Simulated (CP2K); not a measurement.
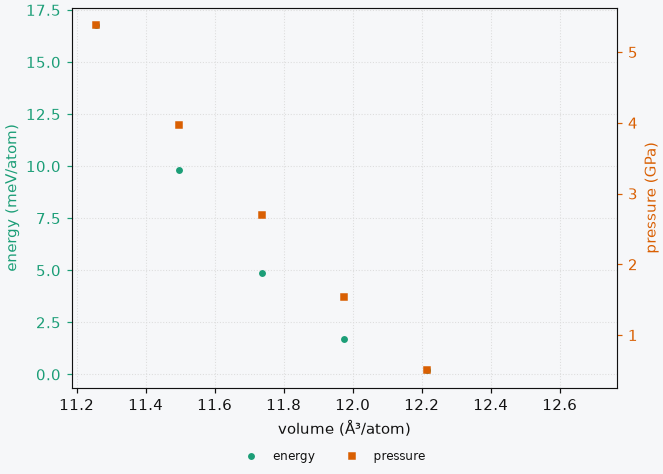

The plot gives the computed energy and pressure against volume for NaHF₂, space group R-3m (No. 166).

The given structure:
```
CELL_PARAMETERS angstrom
5.00298 0.00000 0.00000
3.79683 3.25790 0.00000
3.79683 1.40568 2.93904
ATOMIC_POSITIONS crystal
F 0.41760 0.41760 0.41760
H 0.50000 0.50000 0.50000
F 0.58240 0.58240 0.58240
Na 0.00000 0.00000 0.00000
```

Method: DFT in Gaussian orbitals with a plane-wave density, no spin polarisation; energies at scaled volumes of the given cell, shape and fractions fixed, counted from the fit's minimum, third-order Birch-Murnaghan fit (CP2K 2026.2). Level: PBEsol.

| setting | value |
| --- | --- |
| k mesh | 9×9×9 |
| occupations | Gaussian |
| smearing width | 0.05 eV |
| potentials | GTH PBE with UZH TZVP basis |
| density cutoff | 18370 eV |
| program settings | ngrids 5, basis sets F TZVP-MOLOPT-PBE-GTH-q7, basis sets H TZVP-MOLOPT-PBE-GTH-q1, basis sets Na TZVP-MOLOPT-PBE-GTH-q9, cutoff ry 1350 Ry |

The points at volume 12.46 Å³/atom and 12.69 Å³/atom are left out of the plot. What values does the calculation give there?

| volume (Å³/atom) | energy (meV/atom) | pressure (GPa) |
| --- | --- | --- |
| 12.46 | 0.16 | −0.45 |
| 12.69 | 1.48 | −1.30 |

Limits of the calculation: shape and atomic fractions are frozen while scaling, which makes layered, chain and framework solids too stiff.

Timing: the PBEsol equation of state behind this (4 atoms in its input) took 12 min (wall time) on one thread of Arm Neoverse V1. The host was shared, so the time is rough.
